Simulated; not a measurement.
## HfS2 (P-3m1): pressure against volume, fitted and tested on a withheld row

System: HfS2 (P-3m1), 2 S and 1 Hf in the cell. From the study “HfS2 (P-3m1): zone-centre modes under pressure”.

Method: DFT PBE+D3(BJ), scalar-relativistic, plane waves, PAW; PAW set soft_1. Settings shared by all rows: cutoff 420 eV, 9×9×6 k-mesh. Spin-orbit coupling is left out, which can matter for the heavy elements here. Only the zone centre was solved, so an instability at another wavevector cannot show here.

Each row is one cell with its response, relaxed at fixed volume as far as symmetry leaves anything free; energies are extrapolated to zero smearing, and E0 is that at rest; the axis is the Cartesian z axis of the cell; shape and atoms are relaxed in each cell where symmetry leaves them free.

Results; the value marked ? is withheld:

```
volume (Å³/atom)  pressure (GPa)
          19.486           5.411
           19.92               ?
          20.353           2.672
          20.786           1.607
          21.219           0.722
          21.435           0.338
          21.652           0.006
          22.085          -0.572
          22.518          -1.010
          22.951          -1.324
```

**Question.** Fit the rows given and predict the pressure at volume = 19.92 Å³/atom.

**Law.** The bulk modulus is B = −dP/d ln V, and it changes with volume, so the pressure is fitted as a parabola in u = ln(V/21.435). In symbols, P = c0 + c1 u + c2 u², with pressure in GPa.

**Fit.** Least squares on 9 rows gives c0 = 0.33809, c1 = -36.2072 and c2 = 177.199.

```
volume (Å³/atom)          u  computed      fit  computed − fit
          19.486  -0.095329     5.411   5.4000          0.0110
          20.353  -0.051797     2.672   2.6889         -0.0169
          20.786  -0.030745     1.607   1.6188         -0.0118
          21.219  -0.010128     0.722   0.7230         -0.0010
          21.435          0     0.338   0.3381         -0.0001
          21.652   0.010073     0.006  -0.0086          0.0146
          22.085   0.029874    -0.572  -0.5854          0.0134
          22.518    0.04929    -1.010  -1.0161          0.0061
          22.951   0.068336    -1.324  -1.3087         -0.0153
```

At V = 21.435, where u = 0, the slope gives B = −dP/d ln V = 36.2 GPa. The fit crosses zero pressure at u = 0.00981, V = 21.65 Å³/atom.

**Prediction.** At volume = 19.92 Å³/atom, u = -0.073301, so the law predicts 3.9442 GPa. The computed value is 3.935 GPa, 0.0092 below the prediction (0.2 % of it). The row lies between fitted rows, so this is an interpolation. The miss is smaller than the rms residual of the fit, 0.0116.

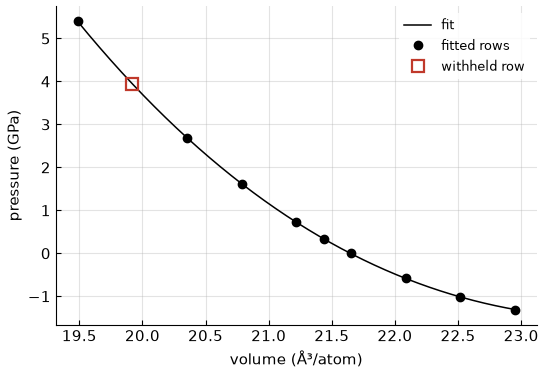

The rows, the fitted law and the withheld row.

Wall times in the study that this comes from, which may hold more runs than are used here (PBE+D3(BJ), HfS2, 3 atoms, k-mesh 9×9×6, cutoff 420 eV), all on 4 threads of Arm Neoverse V1, shared host:

| run | runs | wall time |
| --- | --- | --- |
| cell relaxation | 11 | 6.6 to 15 s each |
| DFPT phonons and Raman tensors | 1 | 12 min |
| DFPT phonons | 9 | 92 s to 1.9 min each |

[Logs are printed without paths, hosts, clocks, repeated set-up lines and the standing remarks that a program may print on its own settings, such as how far it seeks lower states.]

[Hosts, paths, dates, database ids (printed as entryN), source tags and the programs' standing remarks are cut or masked in the printed files.]
